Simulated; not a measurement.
**SiF+ (triplet): PBE, BLYP, r2SCAN, B97M-V, PBE0, B3LYP, wB97M-V, B2PLYP over vertical gaps between states, def2-QZVPP**

How well do these functionals follow the top wave-function level for SiF+ (triplet) over vertical gaps between states?

Program: an electronic-structure code, Gaussian basis. Level of theory: def2-QZVPP, all electrons in the functionals, frozen cores in the correlation of double hybrids and RPA. These are calculated values, not measurements.

Plan: PBE, BLYP, r2SCAN, B97M-V, PBE0, B3LYP, wB97M-V, B2PLYP, at charge 1, triplet; charge 1, singlet; charge 1, quintet.

2 further runs of the same task are left out: 1 that didn't finish, 1 set aside as unsound or not needed.

## Step 1: The system

The geometry is a PBE0/def2-TZVP stationary point (not a proven minimum).

2 atoms, charge 1, spin multiplicity 3.

Atoms are counted from 1 here; the program's logs count them from 0.

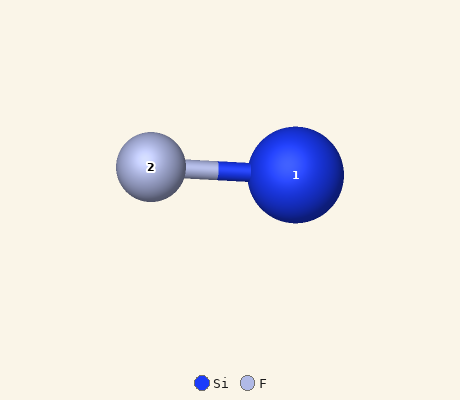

The structure; silicon blue, fluorine light blue; atoms are numbered from 1 in the order of the file.

No dispersion term is added; B97M-V, wB97M-V hold VV10 nonlocal correlation. B3LYP takes the VWN-RPA correlation.

The geometry shown and the zero of energy belong to the point charge 1, triplet. The yardstick, UCCSD(T), and other wave-function levels (R restricted, U unrestricted, valence and pair active spaces) come from earlier runs.

## Step 2: PBE, charge 1, triplet

Input file in.yaml:

```yaml
crystal:
  periodic: [false, false, false]
  atoms:
    - {symbol: Si, position_ang: [0.000000, 0.000000, 0.000000]}
    - {symbol: F, position_ang: [0.000000, 0.000000, 1.554800]}
basis:
  gaussian: {orbitals: "def2-QZVPP.json"}
total_charge: 1
magnetization: {spin_polarized: true, initial_magnetization: 2}
hamiltonian: {xc: {name: PBE}}
output: {orbitals: {seedname: orbitals}}
```

On the command line:

```
> dft run in.yaml --threads 2 --pin off --events-out ev --progress --plain --max-ram 24576MiB --backend cuda --devices 0, --max-vram 18GiB
```

Standard output:

```text
Functional definition: PBE
  name "PBE"
  cite "Perdew, Burke & Ernzerhof, Phys. Rev. Lett. 77, 3865 (1996) doi:10.1103/PhysRevLett.77.3865"
  parent pbe
  parameter kappa = 0.804
  parameter beta = 0.06672455060314922
  exchange = pbe_x(kappa = kappa, mu = beta*pi^2/3)
  correlation = pbe_c(beta = beta)
540 factors; their error is unknown
mean field evaluation 1: about -10558.7508 eV, gradient 8.0e1 eV
mean field evaluation 2: about -10303.4897 eV, gradient 2.0e2 eV
mean field evaluation 4: about -10576.6461 eV, gradient 1.1e1 eV
mean field evaluation 8: about -10577.0971 eV, gradient 1.5e-1 eV
mean field evaluation 16: about -10577.0942 eV, gradient 2.4e-5 eV
mean field -10577.09422933 eV, -388.7010435158 hartree, gradient 2.4e-5 eV, S^2 2.001765; 1 other end points of the search recorded, 0 dependent functions left out
reference -10577.09426846 eV, -388.7010449539 hartree; 12, 10 occupied and 115, 117 virtual orbitals, 540 factors
Total energy: -10577.09426846 eV, -388.7010449539 hartree
```

Wall time 4.9 s (1 × H100 (card shared with other runs) with 2 threads of AMD EPYC 7R13, shared host); peak host memory 0.77 GiB.

From the report: ⟨S²⟩ of the determinant 2.002 (pure triplet: 2.00).

## Step 3: PBE, charge 1, singlet

Changes to in.yaml since step 2:

```diff
@@ -8,3 +8,2 @@
 total_charge: 1
-magnetization: {spin_polarized: true, initial_magnetization: 2}
 hamiltonian: {xc: {name: PBE}}
```

Same command.

Standard output:

```text
Functional definition: PBE
  name "PBE"
  cite "Perdew, Burke & Ernzerhof, Phys. Rev. Lett. 77, 3865 (1996) doi:10.1103/PhysRevLett.77.3865"
  parent pbe
  parameter kappa = 0.804
  parameter beta = 0.06672455060314922
  exchange = pbe_x(kappa = kappa, mu = beta*pi^2/3)
  correlation = pbe_c(beta = beta)
540 factors; their error is unknown
mean field evaluation 1: about -10563.6675 eV, gradient 1.1e2 eV
mean field evaluation 2: about -10308.8675 eV, gradient 2.7e2 eV
mean field evaluation 4: about -10581.4785 eV, gradient 1.0e1 eV
mean field evaluation 8: about -10581.6228 eV, gradient 5.8e-2 eV
mean field evaluation 16: about -10581.6195 eV, gradient 1.9e-5 eV
mean field -10581.61950137 eV, -388.8673441961 hartree, gradient 1.9e-5 eV, S^2 0.000000; 0 other end points of the search recorded, 0 dependent functions left out
reference -10581.61952929 eV, -388.8673452222 hartree; 11, 11 occupied and 116, 116 virtual orbitals, 540 factors
Total energy: -10581.61952929 eV, -388.8673452222 hartree
```

Run time: 5.5 s. Hardware: 1 × H100 (card shared with other runs) with 2 threads of AMD EPYC 7R13, shared host; peak host memory 0.76 GiB.

From charge 1, triplet: -4.525 eV.

## Step 4: PBE, charge 1, quintet

Changes to in.yaml since step 3:

```diff
@@ -8,2 +8,3 @@
 total_charge: 1
+magnetization: {spin_polarized: true, initial_magnetization: 4}
 hamiltonian: {xc: {name: PBE}}
```

Same command.

Standard output:

```text
Functional definition: PBE
  name "PBE"
  cite "Perdew, Burke & Ernzerhof, Phys. Rev. Lett. 77, 3865 (1996) doi:10.1103/PhysRevLett.77.3865"
  parent pbe
  parameter kappa = 0.804
  parameter beta = 0.06672455060314922
  exchange = pbe_x(kappa = kappa, mu = beta*pi^2/3)
  correlation = pbe_c(beta = beta)
the host takes the grids with the factors
540 factors; their error is unknown
mean field evaluation 1: about -10564.1373 eV, gradient 4.2e1 eV
mean field evaluation 2: about -10556.7650 eV, gradient 6.3e1 eV
mean field evaluation 4: about -10568.7709 eV, gradient 1.7e0 eV
mean field evaluation 8: about -10568.7727 eV, gradient 4.8e-3 eV
mean field evaluation 16: about -10568.7736 eV, gradient 2.6e-1 eV
mean field -10568.77265906 eV, -388.3952314491 hartree, gradient 4.8e-5 eV, S^2 6.001491; 1 other end points of the search recorded, 0 dependent functions left out
reference -10568.77270201 eV, -388.3952330276 hartree; 13, 9 occupied and 114, 118 virtual orbitals, 540 factors
Total energy: -10568.77270201 eV, -388.3952330276 hartree
```

It took 2.7 s on 1 × H100 (card shared with other runs) with 2 threads of AMD EPYC 7R13, shared host; peak host memory 0.79 GiB.

From the report: ⟨S²⟩ of the determinant 6.001 (pure quintet: 6.00).

From charge 1, triplet: +8.322 eV.

## Step 5: BLYP, charge 1, triplet

Changes to in.yaml since step 4:

```diff
@@ -8,4 +8,3 @@
 total_charge: 1
-magnetization: {spin_polarized: true, initial_magnetization: 4}
-hamiltonian: {xc: {name: PBE}}
-output: {orbitals: {seedname: orbitals}}
+magnetization: {spin_polarized: true, initial_magnetization: 2}
+hamiltonian: {xc: {name: BLYP}}
```

Launched as before.

Standard output:

```text
Functional definition: BLYP
  name "BLYP"
  cite "Becke, Phys. Rev. A 38, 3098 (1988) doi:10.1103/PhysRevA.38.3098"
  cite "Lee, Yang & Parr, Phys. Rev. B 37, 785 (1988) doi:10.1103/PhysRevB.37.785"
  parameter beta = 0.0042
  parameter a = 0.04918
  parameter b = 0.132
  parameter c = 0.2533
  parameter d = 0.349
  exchange = b88_x(beta = beta)
  correlation = lyp_c(a = a, b = b, c = c, d = d)
540 factors; their error is unknown
mean field evaluation 1: about -10564.7463 eV, gradient 8.3e1 eV
mean field evaluation 2: about -10302.2894 eV, gradient 2.0e2 eV
mean field evaluation 4: about -10583.1796 eV, gradient 1.2e1 eV
mean field evaluation 8: about -10583.7440 eV, gradient 1.2e-1 eV
mean field evaluation 16: about -10583.7411 eV, gradient 3.3e-6 eV
mean field -10583.74110051 eV, -388.9453115263 hartree, gradient 3.4e-6 eV, S^2 2.001363; 1 other end points of the search recorded, 0 dependent functions left out
reference -10583.74134486 eV, -388.9453205060 hartree; 12, 10 occupied and 115, 117 virtual orbitals, 540 factors
Total energy: -10583.74134486 eV, -388.9453205060 hartree
```

Run time: 5.5 s. Hardware: 1 × H100 (card shared with other runs) with 2 threads of AMD EPYC 7R13, shared host; peak host memory 0.77 GiB.

From the report: ⟨S²⟩ of the determinant 2.001 (pure triplet: 2.00).

## Step 6: BLYP, charge 1, singlet

Changes to in.yaml since step 5:

```diff
@@ -8,3 +8,2 @@
 total_charge: 1
-magnetization: {spin_polarized: true, initial_magnetization: 2}
 hamiltonian: {xc: {name: BLYP}}
```

Launched as before.

Standard output:

```text
Functional definition: BLYP
  name "BLYP"
  cite "Becke, Phys. Rev. A 38, 3098 (1988) doi:10.1103/PhysRevA.38.3098"
  cite "Lee, Yang & Parr, Phys. Rev. B 37, 785 (1988) doi:10.1103/PhysRevB.37.785"
  parameter beta = 0.0042
  parameter a = 0.04918
  parameter b = 0.132
  parameter c = 0.2533
  parameter d = 0.349
  exchange = b88_x(beta = beta)
  correlation = lyp_c(a = a, b = b, c = c, d = d)
540 factors; their error is unknown
mean field evaluation 1: about -10569.8254 eV, gradient 1.2e2 eV
mean field evaluation 2: about -10310.2161 eV, gradient 2.7e2 eV
mean field evaluation 4: about -10588.3219 eV, gradient 1.1e1 eV
mean field evaluation 8: about -10588.4799 eV, gradient 8.3e-2 eV
mean field evaluation 16: about -10588.4774 eV, gradient 2.8e-5 eV
mean field -10588.47741748 eV, -389.1193679645 hartree, gradient 2.8e-5 eV, S^2 0.000000; 0 other end points of the search recorded, 0 dependent functions left out
reference -10588.47764277 eV, -389.1193762439 hartree; 11, 11 occupied and 116, 116 virtual orbitals, 540 factors
Total energy: -10588.47764277 eV, -389.1193762439 hartree
```

Wall time 7 s (1 × H100 (card shared with other runs) with 2 threads of AMD EPYC 7R13, shared host); peak host memory 0.76 GiB.

From charge 1, triplet: -4.736 eV.

## Step 7: BLYP, charge 1, quintet

Changes to in.yaml since step 6:

```diff
@@ -8,2 +8,3 @@
 total_charge: 1
+magnetization: {spin_polarized: true, initial_magnetization: 4}
 hamiltonian: {xc: {name: BLYP}}
```

Same command.

Standard output:

```text
Functional definition: BLYP
  name "BLYP"
  cite "Becke, Phys. Rev. A 38, 3098 (1988) doi:10.1103/PhysRevA.38.3098"
  cite "Lee, Yang & Parr, Phys. Rev. B 37, 785 (1988) doi:10.1103/PhysRevB.37.785"
  parameter beta = 0.0042
  parameter a = 0.04918
  parameter b = 0.132
  parameter c = 0.2533
  parameter d = 0.349
  exchange = b88_x(beta = beta)
  correlation = lyp_c(a = a, b = b, c = c, d = d)
540 factors; their error is unknown
mean field evaluation 1: about -10570.3316 eV, gradient 4.4e1 eV
mean field evaluation 2: about -10561.5911 eV, gradient 6.7e1 eV
mean field evaluation 4: about -10575.1845 eV, gradient 1.9e0 eV
mean field evaluation 8: about -10575.1888 eV, gradient 6.1e-3 eV
mean field evaluation 16: about -10574.9343 eV, gradient 1.2e1 eV
mean field -10575.18880107 eV, -388.6310203188 hartree, gradient 4.1e-6 eV, S^2 6.001554; 1 other end points of the search recorded, 0 dependent functions left out
reference -10575.18905520 eV, -388.6310296581 hartree; 13, 9 occupied and 114, 118 virtual orbitals, 540 factors
Total energy: -10575.18905520 eV, -388.6310296581 hartree
```

It took 7.5 s on 1 × H100 (card shared with other runs) with 2 threads of AMD EPYC 7R13, shared host; peak host memory 0.77 GiB.

From the report: ⟨S²⟩ of the determinant 6.002 (pure quintet: 6.00).

From charge 1, triplet: +8.552 eV.

## Step 8: r2SCAN, charge 1, triplet

Changes to in.yaml since step 7:

```diff
@@ -8,3 +8,3 @@
 total_charge: 1
-magnetization: {spin_polarized: true, initial_magnetization: 4}
-hamiltonian: {xc: {name: BLYP}}
+magnetization: {spin_polarized: true, initial_magnetization: 2}
+hamiltonian: {xc: {name: r2SCAN}}
```

Same command.

Standard output:

```text
Functional definition: r2SCAN
  name "r2SCAN"
  cite "Furness, Kaplan, Ning, Perdew & Sun, J. Phys. Chem. Lett. 11, 8208 (2020) doi:10.1021/acs.jpclett.0c02405"
  cite "Furness, Kaplan, Ning, Perdew & Sun, J. Phys. Chem. Lett. 11, 9248 (2020) doi:10.1021/acs.jpclett.0c03077"
  parent r2scan
  parameter k0 = 0.174
  parameter k1 = 0.065
  parameter a1 = 4.9479
  exchange = r2scan_x(k0 = k0, k1 = k1, a1 = a1)
  correlation = r2scan_c
540 factors; their error is unknown
mean field evaluation 1: about -10565.6343 eV, gradient 7.5e1 eV
mean field evaluation 2: about -10341.1341 eV, gradient 1.9e2 eV
mean field evaluation 4: about -10581.7165 eV, gradient 6.8e0 eV
mean field evaluation 8: about -10581.8710 eV, gradient 1.3e-1 eV
mean field evaluation 16: about -10581.7898 eV, gradient 3.9e0 eV
mean field -10581.87100714 eV, -388.8765868624 hartree, gradient 7.7e-5 eV, S^2 2.002854; 1 other end points of the search recorded, 0 dependent functions left out
reference -10581.87102064 eV, -388.8765873588 hartree; 12, 10 occupied and 115, 117 virtual orbitals, 540 factors
Total energy: -10581.87102064 eV, -388.8765873588 hartree
```

It took 6 s on 1 × H100 (card shared with other runs) with 2 threads of AMD EPYC 7R13, shared host; peak host memory 0.78 GiB.

From the report: ⟨S²⟩ of the determinant 2.003 (pure triplet: 2.00).

## Step 9: r2SCAN, charge 1, singlet

Changes to in.yaml since step 8:

```diff
@@ -8,3 +8,2 @@
 total_charge: 1
-magnetization: {spin_polarized: true, initial_magnetization: 2}
 hamiltonian: {xc: {name: r2SCAN}}
```

Same command.

Standard output:

```text
Functional definition: r2SCAN
  name "r2SCAN"
  cite "Furness, Kaplan, Ning, Perdew & Sun, J. Phys. Chem. Lett. 11, 8208 (2020) doi:10.1021/acs.jpclett.0c02405"
  cite "Furness, Kaplan, Ning, Perdew & Sun, J. Phys. Chem. Lett. 11, 9248 (2020) doi:10.1021/acs.jpclett.0c03077"
  parent r2scan
  parameter k0 = 0.174
  parameter k1 = 0.065
  parameter a1 = 4.9479
  exchange = r2scan_x(k0 = k0, k1 = k1, a1 = a1)
  correlation = r2scan_c
540 factors; their error is unknown
mean field evaluation 1: about -10570.1917 eV, gradient 1.1e2 eV
mean field evaluation 2: about -10345.6478 eV, gradient 2.6e2 eV
mean field evaluation 4: about -10586.0089 eV, gradient 7.9e0 eV
mean field evaluation 8: about -10586.0898 eV, gradient 1.6e-2 eV
mean field evaluation 16: about -10586.0872 eV, gradient 8.7e-6 eV
mean field -10586.08723068 eV, -389.0315302199 hartree, gradient 8.7e-6 eV, S^2 0.000000; 0 other end points of the search recorded, 0 dependent functions left out
reference -10586.08723920 eV, -389.0315305328 hartree; 11, 11 occupied and 116, 116 virtual orbitals, 540 factors
Total energy: -10586.08723920 eV, -389.0315305328 hartree
```

Wall time 4.9 s (1 × H100 (card shared with other runs) with 2 threads of AMD EPYC 7R13, shared host); peak host memory 0.77 GiB.

From charge 1, triplet: -4.216 eV.

## Step 10: r2SCAN, charge 1, quintet

Changes to in.yaml since step 9:

```diff
@@ -8,2 +8,3 @@
 total_charge: 1
+magnetization: {spin_polarized: true, initial_magnetization: 4}
 hamiltonian: {xc: {name: r2SCAN}}
```

Launched as before.

Standard output:

```text
Functional definition: r2SCAN
  name "r2SCAN"
  cite "Furness, Kaplan, Ning, Perdew & Sun, J. Phys. Chem. Lett. 11, 8208 (2020) doi:10.1021/acs.jpclett.0c02405"
  cite "Furness, Kaplan, Ning, Perdew & Sun, J. Phys. Chem. Lett. 11, 9248 (2020) doi:10.1021/acs.jpclett.0c03077"
  parent r2scan
  parameter k0 = 0.174
  parameter k1 = 0.065
  parameter a1 = 4.9479
  exchange = r2scan_x(k0 = k0, k1 = k1, a1 = a1)
  correlation = r2scan_c
540 factors; their error is unknown
mean field evaluation 1: about -10570.1836 eV, gradient 3.9e1 eV
mean field evaluation 2: about -10568.1527 eV, gradient 4.6e1 eV
mean field evaluation 4: about -10574.0290 eV, gradient 1.1e0 eV
mean field evaluation 8: about -10574.0294 eV, gradient 6.7e-2 eV
mean field evaluation 16: about -10574.0294 eV, gradient 9.8e-6 eV
mean field -10574.02943332 eV, -388.5884143398 hartree, gradient 9.8e-6 eV, S^2 6.003106; 0 other end points of the search recorded, 0 dependent functions left out
reference -10574.02944928 eV, -388.5884149264 hartree; 13, 9 occupied and 114, 118 virtual orbitals, 540 factors
Total energy: -10574.02944928 eV, -388.5884149264 hartree
```

Wall time 4.7 s (1 × H100 (card shared with other runs) with 2 threads of AMD EPYC 7R13, shared host); peak host memory 0.79 GiB.

From the report: ⟨S²⟩ of the determinant 6.003 (pure quintet: 6.00).

From charge 1, triplet: +7.842 eV.

## Step 11: B97M-V, charge 1, triplet

Changes to in.yaml since step 10:

```diff
@@ -8,3 +8,3 @@
 total_charge: 1
-magnetization: {spin_polarized: true, initial_magnetization: 4}
-hamiltonian: {xc: {name: r2SCAN}}
+magnetization: {spin_polarized: true, initial_magnetization: 2}
+hamiltonian: {xc: {name: B97M-V}}
```

Same command.

Standard output (excerpt; [...] marks lines left out):

```text
Functional definition: B97M-V
  name "B97M-V"
  cite "Mardirossian & Head-Gordon, J. Chem. Phys. 142, 074111 (2015) doi:10.1063/1.4907719"
  cite "Becke, J. Chem. Phys. 107, 8554 (1997) doi:10.1063/1.475007"
  cite "Vydrov & Van Voorhis, J. Chem. Phys. 133, 244103 (2010) doi:10.1063/1.3521275"
  # Of w^i u^j: cxij and so on, Table III.
[...]
  gx(w, u) = cx00 + cx01*u + cx02*u^2 + (cx10 + cx11*u)*w
  gss(w, u) = css00 + css02*u^2 + css10*w + (css32*w^3 + css42*w^4)*u^2
  gos(w, u) = cos00 + cos01*u + cos03*u^3 + cos10*w + cos32*w^3*u^2
[...]
      + integral(e_c_pw_mod_opposite_spin*gos(b97_w_opposite, b97_u_opposite)) + vv10(b, c)
540 factors; their error is unknown
[...]
mean field -10580.32586862 eV, -388.8198040694 hartree, gradient 6.8e-5 eV, S^2 2.001937; 1 other end points of the search recorded, 0 dependent functions left out
reference -10580.32592489 eV, -388.8198061371 hartree; 12, 10 occupied and 115, 117 virtual orbitals, 540 factors
Total energy: -10580.32592489 eV, -388.8198061371 hartree
```

It took 3.7 s on 1 × H100 (card shared with other runs) with 2 threads of AMD EPYC 7R13, shared host; peak host memory 0.81 GiB.

From the report: ⟨S²⟩ of the determinant 2.002 (pure triplet: 2.00).

## Step 12: B97M-V, charge 1, singlet

Changes to in.yaml since step 11:

```diff
@@ -8,3 +8,2 @@
 total_charge: 1
-magnetization: {spin_polarized: true, initial_magnetization: 2}
 hamiltonian: {xc: {name: B97M-V}}
```

Same command.

Standard output (excerpt; [...] marks lines left out):

```text
Functional definition: B97M-V
  name "B97M-V"
  cite "Mardirossian & Head-Gordon, J. Chem. Phys. 142, 074111 (2015) doi:10.1063/1.4907719"
  cite "Becke, J. Chem. Phys. 107, 8554 (1997) doi:10.1063/1.475007"
  cite "Vydrov & Van Voorhis, J. Chem. Phys. 133, 244103 (2010) doi:10.1063/1.3521275"
  # Of w^i u^j: cxij and so on, Table III.
[...]
  gx(w, u) = cx00 + cx01*u + cx02*u^2 + (cx10 + cx11*u)*w
  gss(w, u) = css00 + css02*u^2 + css10*w + (css32*w^3 + css42*w^4)*u^2
  gos(w, u) = cos00 + cos01*u + cos03*u^3 + cos10*w + cos32*w^3*u^2
[...]
      + integral(e_c_pw_mod_opposite_spin*gos(b97_w_opposite, b97_u_opposite)) + vv10(b, c)
540 factors; their error is unknown
[...]
mean field -10585.05344139 eV, -388.9935391642 hartree, gradient 2.1e-5 eV, S^2 0.000000; 0 other end points of the search recorded, 0 dependent functions left out
reference -10585.05348205 eV, -388.9935406583 hartree; 11, 11 occupied and 116, 116 virtual orbitals, 540 factors
Total energy: -10585.05348205 eV, -388.9935406583 hartree
```

Wall time 3.4 s (1 × H100 (card shared with other runs) with 2 threads of AMD EPYC 7R13, shared host); peak host memory 0.78 GiB.

From charge 1, triplet: -4.728 eV.

## Step 13: B97M-V, charge 1, quintet

Changes to in.yaml since step 12:

```diff
@@ -8,2 +8,3 @@
 total_charge: 1
+magnetization: {spin_polarized: true, initial_magnetization: 4}
 hamiltonian: {xc: {name: B97M-V}}
```

The command is unchanged.

Standard output (excerpt; [...] marks lines left out):

```text
Functional definition: B97M-V
  name "B97M-V"
  cite "Mardirossian & Head-Gordon, J. Chem. Phys. 142, 074111 (2015) doi:10.1063/1.4907719"
  cite "Becke, J. Chem. Phys. 107, 8554 (1997) doi:10.1063/1.475007"
  cite "Vydrov & Van Voorhis, J. Chem. Phys. 133, 244103 (2010) doi:10.1063/1.3521275"
  # Of w^i u^j: cxij and so on, Table III.
[...]
  gx(w, u) = cx00 + cx01*u + cx02*u^2 + (cx10 + cx11*u)*w
  gss(w, u) = css00 + css02*u^2 + css10*w + (css32*w^3 + css42*w^4)*u^2
  gos(w, u) = cos00 + cos01*u + cos03*u^3 + cos10*w + cos32*w^3*u^2
[...]
      + integral(e_c_pw_mod_opposite_spin*gos(b97_w_opposite, b97_u_opposite)) + vv10(b, c)
540 factors; their error is unknown
[...]
mean field -10572.22828658 eV, -388.5222234179 hartree, gradient 7.7e-5 eV, S^2 6.002681; 0 other end points of the search recorded, 0 dependent functions left out
reference -10572.22834586 eV, -388.5222255968 hartree; 13, 9 occupied and 114, 118 virtual orbitals, 540 factors
Total energy: -10572.22834586 eV, -388.5222255968 hartree
```

It took 9 s on 1 × H100 (card shared with other runs) with 2 threads of AMD EPYC 7R13, shared host; peak host memory 0.81 GiB.

From the report: ⟨S²⟩ of the determinant 6.003 (pure quintet: 6.00).

From charge 1, triplet: +8.098 eV.

## Step 14: PBE0, charge 1, triplet

Changes to in.yaml since step 13:

```diff
@@ -8,3 +8,4 @@
 total_charge: 1
-magnetization: {spin_polarized: true, initial_magnetization: 4}
-hamiltonian: {xc: {name: B97M-V}}
+magnetization: {spin_polarized: true, initial_magnetization: 2}
+hamiltonian: {xc: {name: PBE0}}
+output: {orbitals: {seedname: orbitals}}
```

Same command.

Standard output:

```text
Functional definition: PBE0
  name "PBE0"
  cite "Adamo & Barone, J. Chem. Phys. 110, 6158 (1999) doi:10.1063/1.478522"
  cite "Perdew, Burke & Ernzerhof, Phys. Rev. Lett. 77, 3865 (1996) doi:10.1103/PhysRevLett.77.3865"
  parent pbe
  parameter a = 0.25
  parameter kappa = 0.804
  parameter beta = 0.06672455060314922
  exchange = (1 - a)*pbe_x(kappa = kappa, mu = beta*pi^2/3) + a*exact_x
  correlation = pbe_c(beta = beta)
560 factors; their error is unknown
mean field evaluation 1: about -10563.0323 eV, gradient 7.1e1 eV
mean field evaluation 2: about -10402.5451 eV, gradient 1.9e2 eV
mean field evaluation 4: about -10577.6123 eV, gradient 3.9e0 eV
mean field evaluation 8: about -10577.6665 eV, gradient 7.5e-2 eV
mean field evaluation 16: about -10577.6665 eV, gradient 1.4e-5 eV
mean field -10577.66648284 eV, -388.7220734447 hartree, gradient 1.4e-5 eV, S^2 2.002047; 0 other end points of the search recorded, 0 dependent functions left out
reference -10577.66651201 eV, -388.7220745165 hartree; 12, 10 occupied and 115, 117 virtual orbitals, 560 factors
Total energy: -10577.66651201 eV, -388.7220745165 hartree
```

It took 4.2 s on 1 × H100 (card shared with other runs) with 2 threads of AMD EPYC 7R13, shared host; peak host memory 0.78 GiB.

From the report: ⟨S²⟩ of the determinant 2.002 (pure triplet: 2.00).

(Part 1 of 2 ends here.)
